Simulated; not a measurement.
**C6H5F3Ti: one molecule under many settings**

How do the results and run time of C6H5F3Ti respond when the settings are drawn wide?

Computed with an electronic-structure code, Gaussian basis. Level: the settings change from run to run.

**1. The relaxed structure**

The geometry comes from an earlier relaxation with PBE0-D4 in a triple-zeta def2 set; it is a stationary point, not always the lowest conformer.

SMILES `[F][Ti]([F])([F])[c]1ccccc1`, 15 atoms, charge 0, spin multiplicity 1.

Atoms are counted from 1 here; the program's logs count them from 0.

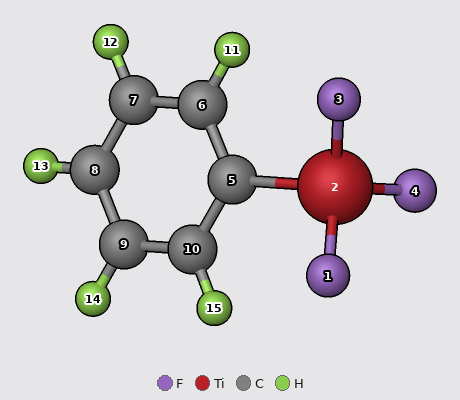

The geometry (fluorine purple, titanium red, carbon grey, hydrogen green); atoms are numbered from 1 in the order of the file.

**2. HF/def2-SVP**

Options: atoms shaken by 0.08 Å, high accuracy, the search for lower states set to full.

in.yaml

```yaml
crystal:
  periodic: [false, false, false]
  atoms:
    - {symbol: F, position_ang: [-0.824006, -3.454825, 0.585529]}
    - {symbol: Ti, position_ang: [0.583987, -2.376391, -0.248290]}
    - {symbol: F, position_ang: [2.151389, -2.770355, 0.994959]}
    - {symbol: F, position_ang: [0.986016, -2.785591, -1.817733]}
    - {symbol: C, position_ang: [0.147873, -0.689668, 0.118226]}
    - {symbol: C, position_ang: [1.125292, 0.419538, 0.247107]}
    - {symbol: C, position_ang: [0.667153, 1.801936, 0.314012]}
    - {symbol: C, position_ang: [-0.674300, 2.120352, 0.175758]}
    - {symbol: C, position_ang: [-1.482712, 1.104743, -0.120870]}
    - {symbol: C, position_ang: [-1.252800, -0.167633, -0.189695]}
    - {symbol: H, position_ang: [2.201383, 0.258364, 0.248738]}
    - {symbol: H, position_ang: [1.375590, 2.563630, 0.350404]}
    - {symbol: H, position_ang: [-0.858100, 3.189187, 0.083086]}
    - {symbol: H, position_ang: [-2.719723, 1.456479, -0.111887]}
    - {symbol: H, position_ang: [-1.959576, -1.032500, -0.232359]}
basis:
  gaussian: {orbitals: def2-SVP}
hamiltonian: {xc: {name: HF}}
accuracy: high
scf: {lower_state_search: full}
output: {forces: true}
```

The run is started by

```
$ dft run in.yaml --threads 4 --pin off --events-out ev --progress --plain --max-ram 66560MiB --backend cpu
```

The program printed:

```text
Functional definition: HF
  name "HF"
  cite "Fock, Z. Phys. 61, 126 (1930) doi:10.1007/BF01340294"
  parent pbe
  exchange = exact_x
  correlation = 0
4383 factors; integrals over basis functions are off by at most 1.7e-8 eV
mean field evaluation 1: about -37440.5648 eV, gradient 6.9e1 eV
mean field evaluation 2: about -37440.7904 eV, gradient 6.9e1 eV
mean field evaluation 4: about -37452.0376 eV, gradient 7.9e0 eV
mean field evaluation 8: about -37452.3630 eV, gradient 1.4e0 eV
mean field evaluation 16: about -37452.3819 eV, gradient 3.1e-6 eV
mean field evaluation 32: about -37452.3813 eV, gradient 2.3e-1 eV
mean field evaluation 64: about -37452.0265 eV, gradient 2.7e0 eV
mean field -37452.38190374 eV, -1376.3496488261 hartree, gradient 3.7e-8 eV, S^2 0.000000; 3 other end points of the search recorded, 0 dependent functions left out
the calculation of the forces begins
reference -37452.38190374 eV, -1376.3496488261 hartree; 45, 45 occupied and 137, 137 virtual orbitals, 4383 factors
Total energy: -37452.38190374 eV, -1376.3496488261 hartree
Atom 0 at    -0.824006    -3.454825     0.585529 Å, force     2.409207     2.293740    -2.077542 eV/Å
Atom 1 at     0.583987    -2.376391    -0.248290 Å, force     1.571638    -8.238317     7.428183 eV/Å
Atom 2 at     2.151389    -2.770355     0.994959 Å, force    -3.123063     1.131823    -2.909522 eV/Å
Atom 3 at     0.986016    -2.785591    -1.817733 Å, force     0.426939    -0.112685    -2.761267 eV/Å
Atom 4 at     0.147873    -0.689668     0.118226 Å, force    -1.467805    10.348651    -1.087034 eV/Å
Atom 5 at     1.125292     0.419538     0.247107 Å, force    -2.516457    -0.309690     0.073993 eV/Å
Atom 6 at     0.667153     1.801936     0.314012 Å, force    -0.266530    -3.456113    -0.475783 eV/Å
Atom 7 at    -0.674300     2.120352     0.175758 Å, force     4.970195     1.883473    -0.319282 eV/Å
Atom 8 at    -1.482712     1.104743    -0.120870 Å, force   -10.302354     3.593941     0.137227 eV/Å
Atom 9 at    -1.252800    -0.167633    -0.189695 Å, force     4.238887    -7.925403     1.831255 eV/Å
Atom 10 at     2.201383     0.258364     0.248738 Å, force    -0.237057    -0.264370     0.309809 eV/Å
Atom 11 at     1.375590     2.563630     0.350404 Å, force     1.341495     1.174897     0.361542 eV/Å
Atom 12 at    -0.858100     3.189187     0.083086 Å, force    -0.921639    -0.444839     0.425980 eV/Å
Atom 13 at    -2.719723     1.456479    -0.111887 Å, force     3.969121    -1.360547    -0.583028 eV/Å
Atom 14 at    -1.959576    -1.032500    -0.232359 Å, force    -0.092576     1.685439    -0.354529 eV/Å
Dipole moment:    -0.345429     1.573431    -0.506999 e Å
```

It took 18 s on 4 threads of AMD EPYC 7R13, shared host; peak memory 1.2 GiB.

Largest force 11.203 eV/Å, dipole 8.11 D.

**3. RPBE/ANO-RCC-VTZP**

Set apart from the defaults: atoms shaken by 0.15 Å, D3(BJ) with three-body dispersion, high accuracy.

in.yaml

```yaml
crystal:
  periodic: [false, false, false]
  atoms:
    - {symbol: F, position_ang: [-0.687679, -3.652084, 0.690452]}
    - {symbol: Ti, position_ang: [0.481221, -2.504907, -0.267431]}
    - {symbol: F, position_ang: [2.214283, -2.701763, 1.201272]}
    - {symbol: F, position_ang: [1.052146, -3.056065, -1.649659]}
    - {symbol: C, position_ang: [0.281729, -0.626442, -0.104938]}
    - {symbol: C, position_ang: [1.166048, 0.269601, 0.204784]}
    - {symbol: C, position_ang: [0.723997, 1.971543, 0.386552]}
    - {symbol: C, position_ang: [-0.810269, 2.037841, -0.008113]}
    - {symbol: C, position_ang: [-1.710588, 1.344239, -0.062065]}
    - {symbol: C, position_ang: [-1.158993, -0.095240, 0.076657]}
    - {symbol: H, position_ang: [2.445112, 0.103626, 0.059502]}
    - {symbol: H, position_ang: [1.377355, 2.775493, 0.092414]}
    - {symbol: H, position_ang: [-0.720524, 2.917618, 0.120270]}
    - {symbol: H, position_ang: [-2.530811, 1.514893, -0.255892]}
    - {symbol: H, position_ang: [-2.191773, -0.742892, -0.351200]}
basis:
  gaussian: {orbitals: ANO-RCC-VTZP}
hamiltonian: {xc: {name: RPBE}, dispersion: d3bjatm}
accuracy: high
```

The run is started by

```
$ dft run in.yaml --threads 4 --pin off --events-out ev --progress --plain --max-ram 66560MiB --backend cuda --devices 0, --max-vram 37GiB
```

The program printed:

```text
Functional definition: RPBE
  name "RPBE"
  cite "Hammer, Hansen & Nørskov, Phys. Rev. B 59, 7413 (1999) doi:10.1103/PhysRevB.59.7413"
  cite "Perdew, Burke & Ernzerhof, Phys. Rev. Lett. 77, 3865 (1996) doi:10.1103/PhysRevLett.77.3865"
  parameter kappa = 0.804
  parameter beta = 0.06672455060314922
  exchange = rpbe_x(kappa = kappa, mu = beta*pi^2/3)
  correlation = pbe_c(beta = beta)
7751 factors; integrals over basis functions are off by at most 4.0e-9 eV
mean field evaluation 1: about -37670.9779 eV, gradient 1.1e2 eV
mean field evaluation 2: about -36769.9278 eV, gradient 6.2e2 eV
mean field evaluation 4: about -37455.5583 eV, gradient 3.7e2 eV
mean field evaluation 8: about -37696.3663 eV, gradient 2.1e-1 eV
mean field -37696.36644493 eV, -1385.3159153361 hartree, gradient 1.8e-8 eV, S^2 0.000000; 0 other end points of the search recorded, 0 dependent functions left out
reference -37696.36645525 eV, -1385.3159157155 hartree; 45, 45 occupied and 354, 354 virtual orbitals, 7751 factors
Total energy: -37698.71527256 eV, -1385.4022331596 hartree
Relativity: scalar
```

Wall time 1.7 min (1 × H100 (card shared with other runs) with 4 threads of AMD EPYC 7R13, shared host); peak host memory 2.6 GiB.

**4. B2PLYP/def2-mTZVPP**

in.yaml

```yaml
crystal:
  periodic: [false, false, false]
  atoms:
    - {symbol: F, position_ang: [-0.729204, -3.397008, 0.522345]}
    - {symbol: Ti, position_ang: [0.647862, -2.497819, -0.082093]}
    - {symbol: F, position_ang: [2.090758, -2.675764, 0.895955]}
    - {symbol: F, position_ang: [0.963843, -2.856794, -1.766889]}
    - {symbol: C, position_ang: [0.132921, -0.539172, 0.017128]}
    - {symbol: C, position_ang: [1.116648, 0.441113, 0.165781]}
    - {symbol: C, position_ang: [0.770080, 1.783445, 0.183236]}
    - {symbol: C, position_ang: [-0.560509, 2.156122, 0.053379]}
    - {symbol: C, position_ang: [-1.547207, 1.190925, -0.091407]}
    - {symbol: C, position_ang: [-1.203112, -0.152079, -0.109125]}
    - {symbol: H, position_ang: [2.160391, 0.162505, 0.276011]}
    - {symbol: H, position_ang: [1.537656, 2.539988, 0.300424]}
    - {symbol: H, position_ang: [-0.830718, 3.205934, 0.068325]}
    - {symbol: H, position_ang: [-2.585973, 1.485655, -0.188216]}
    - {symbol: H, position_ang: [-1.985234, -0.897752, -0.215452]}
basis:
  gaussian: {orbitals: def2-mTZVPP}
hamiltonian: {xc: {name: B2PLYP}}
output: {forces: true}
```

The run is started by

```
$ dft run in.yaml --threads 4 --pin off --events-out ev --progress --plain --max-ram 66560MiB --backend cpu
```

The program printed:

```text
Functional definition: B2PLYP
  name "B2PLYP"
  cite "Grimme, J. Chem. Phys. 124, 034108 (2006) doi:10.1063/1.2148954"
  cite "Becke, Phys. Rev. A 38, 3098 (1988) doi:10.1103/PhysRevA.38.3098"
  cite "Lee, Yang & Parr, Phys. Rev. B 37, 785 (1988) doi:10.1103/PhysRevB.37.785"
  parameter a = 0.53
  parameter c = 0.27
  exchange = (1 - a)*b88_x + a*exact_x
  correlation = (1 - c)*lyp_c + c*(mp2_os + mp2_ss)
2257 factors; integrals over basis functions are off by at most 1.2e-3 eV
mean field evaluation 1: about -37531.6330 eV, gradient 8.9e1 eV
mean field evaluation 2: about -37531.7993 eV, gradient 8.9e1 eV
mean field evaluation 4: about -37543.1373 eV, gradient 5.3e1 eV
mean field evaluation 8: about -37547.3154 eV, gradient 1.1e0 eV
mean field evaluation 16: about -37547.3252 eV, gradient 2.5e-3 eV
mean field evaluation 32: about -37461.2889 eV, gradient 1.2e2 eV
mean field -37547.32521538 eV, -1379.8387511741 hartree, gradient 4.8e-6 eV, S^2 0.000000; 2 other end points of the search recorded, 0 dependent functions left out
14 core orbitals not correlated: weight in the atoms' cores, before any rotation towards them, 1.000 or more for the frozen orbitals, at most 0.000 for the correlated occupied ones
reference -37547.32539829 eV, -1379.8387578960 hartree; 31, 31 occupied and 199, 199 virtual orbitals, 2257 factors
second order -61.21949155 eV of doubles, -0.00000000 eV of singles
the calculation of the forces begins
Total energy: -37563.85466101 eV, -1380.4461970970 hartree
Atom 0 at    -0.729204    -3.397008     0.522345 Å, force    -0.603495    -0.392057     0.261351 eV/Å
Atom 1 at     0.647862    -2.497819    -0.082093 Å, force    -0.071073     0.248216     0.047911 eV/Å
Atom 2 at     2.090758    -2.675764     0.895955 Å, force     0.633110    -0.076367     0.425585 eV/Å
Atom 3 at     0.963843    -2.856794    -1.766889 Å, force     0.144072    -0.166717    -0.762179 eV/Å
Atom 4 at     0.132921    -0.539172     0.017128 Å, force    -0.005733     0.010927     0.020046 eV/Å
Atom 5 at     1.116648     0.441113     0.165781 Å, force     0.327003    -0.031234     0.039866 eV/Å
Atom 6 at     0.770080     1.783445     0.183236 Å, force     0.231155     0.230890     0.024629 eV/Å
Atom 7 at    -0.560509     2.156122     0.053379 Å, force    -0.083606     0.323630     0.006139 eV/Å
Atom 8 at    -1.547207     1.190925    -0.091407 Å, force    -0.312019     0.092201    -0.039050 eV/Å
Atom 9 at    -1.203112    -0.152079    -0.109125 Å, force    -0.272563    -0.184848    -0.032018 eV/Å
Atom 10 at     2.160391     0.162505     0.276011 Å, force    -0.061974     0.021469    -0.004819 eV/Å
Atom 11 at     1.537656     2.539988     0.300424 Å, force    -0.048297    -0.043360    -0.004358 eV/Å
Atom 12 at    -0.830718     3.205934     0.068325 Å, force     0.016935    -0.066126     0.000318 eV/Å
Atom 13 at    -2.585973     1.485655    -0.188216 Å, force     0.062703    -0.015157     0.008545 eV/Å
Atom 14 at    -1.985234    -0.897752    -0.215452 Å, force     0.043782     0.048534     0.008034 eV/Å
Dipole moment:    -0.139520     0.528514     0.030691 e Å
```

It took 35 s on 4 threads of AMD EPYC 7R13, shared host; peak memory 1.1 GiB.

Largest force 0.793 eV/Å, dipole 2.63 D.

**5. PBE0-DH/def2-TZVPP**

Edit in.yaml of step 4 so:

```diff
@@ -19,4 +19,3 @@
 basis:
-  gaussian: {orbitals: def2-mTZVPP}
-hamiltonian: {xc: {name: B2PLYP}}
-output: {forces: true}
+  gaussian: {orbitals: def2-TZVPP}
+hamiltonian: {xc: {name: PBE0-DH}}
```

The run is started by

```
$ dft run in.yaml --threads 4 --pin off --events-out ev --progress --plain --max-ram 66560MiB --backend cuda --devices 0, --max-vram 37GiB
```

The program printed:

```text
Functional definition: PBE0-DH
  name "PBE0-DH"
  cite "Brémond & Adamo, J. Chem. Phys. 135, 024106 (2011) doi:10.1063/1.3604569"
  cite "Perdew, Burke & Ernzerhof, Phys. Rev. Lett. 77, 3865 (1996) doi:10.1103/PhysRevLett.77.3865"
  parameter a = 1/2
  parameter c = 1/8
  exchange = (1 - a)*pbe_x + a*exact_x
  correlation = (1 - c)*pbe_c + c*(mp2_os + mp2_ss)
2631 factors; integrals over basis functions are off by at most 9.6e-4 eV
mean field evaluation 1: about -37536.4952 eV, gradient 8.4e1 eV
mean field evaluation 2: about -37536.7347 eV, gradient 8.4e1 eV
mean field evaluation 4: about -37546.5642 eV, gradient 5.0e1 eV
mean field evaluation 8: about -37550.4706 eV, gradient 1.2e0 eV
mean field evaluation 16: about -37550.4958 eV, gradient 3.0e-3 eV
mean field evaluation 32: about -37522.2694 eV, gradient 7.7e1 eV
mean field -37550.49576409 eV, -1379.9552666902 hartree, gradient 3.3e-6 eV, S^2 0.000000; 0 other end points of the search recorded, 0 dependent functions left out
14 core orbitals not correlated: weight in the atoms' cores, before any rotation towards them, 1.000 or more for the frozen orbitals, at most 0.000 for the correlated occupied ones
reference -37550.49579454 eV, -1379.9552678092 hartree; 31, 31 occupied and 368, 368 virtual orbitals, 2631 factors
second order -71.73187539 eV of doubles, -0.00000000 eV of singles
Total energy: -37559.46227896 eV, -1380.2847800340 hartree
```

Run time: 14 s. Hardware: 1 × H100 (card shared with other runs) with 4 threads of AMD EPYC 7R13, shared host; peak host memory 2 GiB.

(Continued in part 2 of 2.)
